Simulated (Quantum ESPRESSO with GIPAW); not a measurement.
# SiP₂O₇: what parts the ¹⁷O shieldings of O(1) and O(2)

SiP₂O₇, hexagonal, space group P6₃/m (No. 176). Shieldings were computed by the GIPAW method with PBEsol in Quantum ESPRESSO, after the atoms had been relaxed in the given cell. The method adds up four parts: the currents of the core electrons, of the valence electrons as smooth waves, and two corrections for what these waves miss close to the nucleus, one diamagnetic and one paramagnetic.

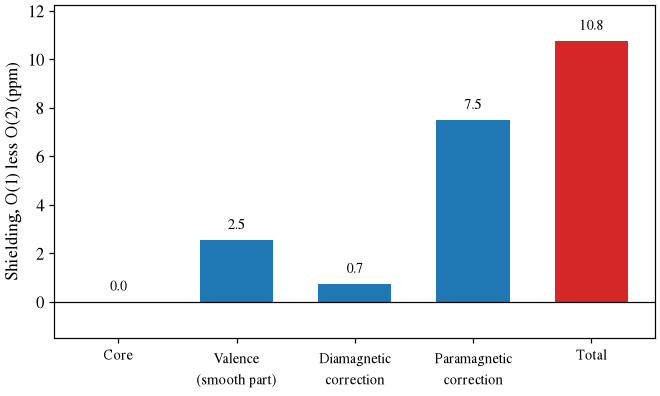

| site | neighbours | core | valence | diamagnetic corr. | paramagnetic corr. | shielding (ppm) |
| --- | --- | --- | --- | --- | --- | --- |
| O(2) | one P and one Si at 1.52 to 1.77 Å | 270.5 | 38.6 | 18.3 | −188.1 | 139.2 |
| O(1) | the bridge P–O–P (angle 180°) | 270.5 | 41.1 | 19.0 | −180.7 | 150.0 |

O(1) is shielded by 10.8 ppm more than O(2). Most of this, 7.5 ppm, comes from the paramagnetic correction. The core part is that of the free atom and so the same on both. The paramagnetic part depends on how easily the field mixes filled with empty states around the atom, which is where neighbours and bonds tell. The run says nothing on whether this crystal structure is the stable one.

Measured cost of this study's runs, whether or not they are used above (PBEsol, SiP2O7, 20 atoms, k-mesh 4×4×2, cutoff 55 Ry), all on 4 MPI ranks of Arm Neoverse N1, shared host:

| program | run | wall time |
| --- | --- | --- |
| Quantum ESPRESSO's pw.x | SCF | 8.2 min |
| Quantum ESPRESSO's gipaw.x | NMR shieldings | 37 min |

Each time is that of one step. Some steps read the files of earlier runs, which need not all be listed here.

[This study's Quantum ESPRESSO runs used a patched development version (8.0dev).]
